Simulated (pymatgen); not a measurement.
# AlFe seen with X-rays and with neutrons

AlFe, cubic, space group Pm3̄m (No. 221), a = 2.910 Å. Both patterns were computed from this one structure by kinematic theory, for X-rays of 0.4138 Å and neutrons of 1.225 Å (nuclear scattering alone). The axis d doesn’t depend on the wavelength, so lines of the same planes stand at the same place.

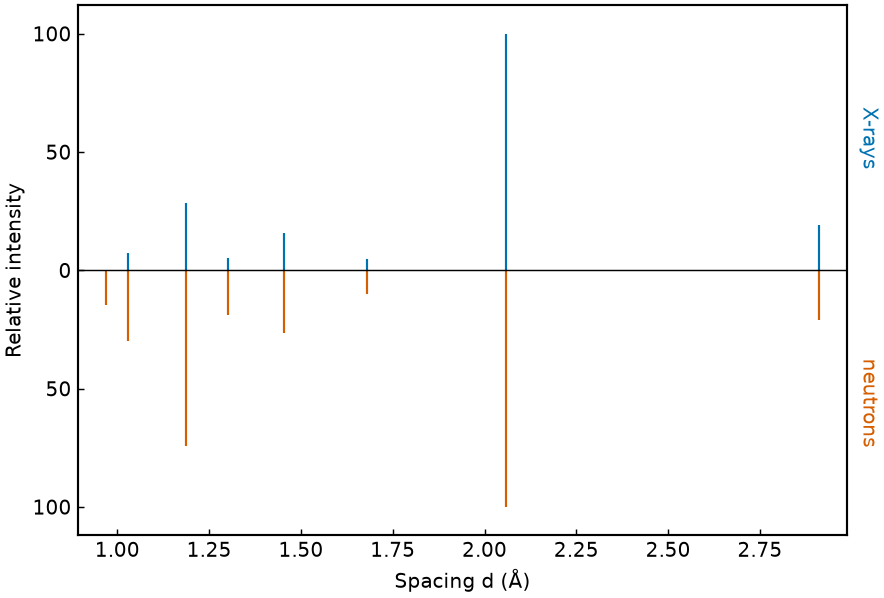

(110), at d = 2.058 Å, is the strongest line with both in the range shown. (211) goes from 29 % with X-rays to 74 % with neutrons. X-rays scatter from electrons, so Fe with 26 of them outweighs Al with 13, and the atoms' scattering falls off towards small d. Neutrons scatter from nuclei, without such a fall-off, and with scattering lengths that have nothing to do with the number of electrons: 9.4 fm for Fe and 3.4 fm for Al. The X-ray pattern was computed with B factors of 0.8 to 1.0 Å², the neutron pattern with the atoms at rest. Both patterns are scaled to their strongest line in the range shown; lines under about 2 % are missing.

Wall times of the underlying runs (pymatgen, AlFe), all on 1 thread of Arm Neoverse N1, shared host:

| run | wall time |
| --- | --- |
| X-ray powder pattern | 2.2 s |
| neutron powder pattern | 2.1 s |
